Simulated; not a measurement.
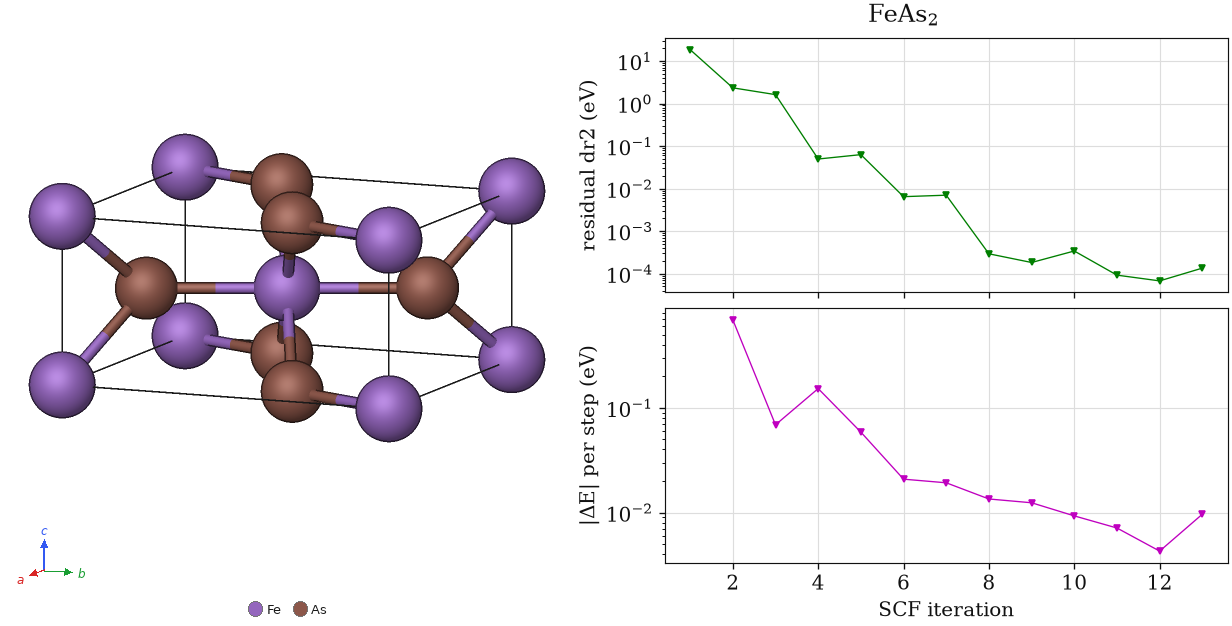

Beside the plot: the structure in its conventional cell.

The plot shows the SCF iterations of a calculation: density residual dr2, step-to-step change of the Harris–Foulkes energy.

FeAs₂ (6 atoms in the cell), run with an electronic-structure code.

```
crystal:
  lattice:
    - [5.2513854634, 0.0, 0.0]
    - [0.0, 5.967100225, 0.0]
    - [0.0, 0.0, 2.8736979804]
  atoms:
    - { symbol: Fe, position: [0.0, 0.0, 0.0], spin: 2.5, spin_axis: [0, 0, 1] }
    - { symbol: Fe, position: [0.5, 0.5, 0.5], spin: 2.5, spin_axis: [0, 0, 1] }
    - { symbol: As, position: [0.1787130832, 0.3631333879, 0.0] }
    - { symbol: As, position: [0.8212869168, 0.6368666121, 0.0] }
    - { symbol: As, position: [0.6787130832, 0.1368666121, 0.5] }
    - { symbol: As, position: [0.3212869168, 0.8631333879, 0.5] }
basis:
  ecutwfc: 500
  ecutrho_ratio: 4
kpoints:
  mp_grid: { grid: [6, 6, 10] }
hamiltonian:
  xc: r2scan
  pseudopotentials: { kind: paw_fr }
scf:
  occupations: { method: gaussian, width: 0.05 }
output:
  forces: true
  stress: true
magnetization:
  noncollinear: true
  spin_orbit: true
```

Command:
```bash
dft run input.yaml --threads 4 --pin off --max-ram 7168MiB --backend cpu --events-out ev --progress --plain --runs-dir out
```

Was self-consistency reached?

It did not finish: the time limit cut it off after 13 iterations. The residual comes down slowly and unevenly, and has reached only 1.3 × 10⁻⁴ when the run stops. The program keeps the magnetisation out of the quasi-Newton mixer until iteration 11 and then restarts the mixer with it.

What is the residual at the start and at the end?

It starts near 20 and ends near 10⁻⁴ eV.

Time and hardware: the run behind this (6 atoms in its input) was stopped at its time limit after 4 min of wall time on 4 threads of Arm Neoverse V1, with a peak memory of 2.8 GiB. The host was shared, so the time is rough. The program was a development build.
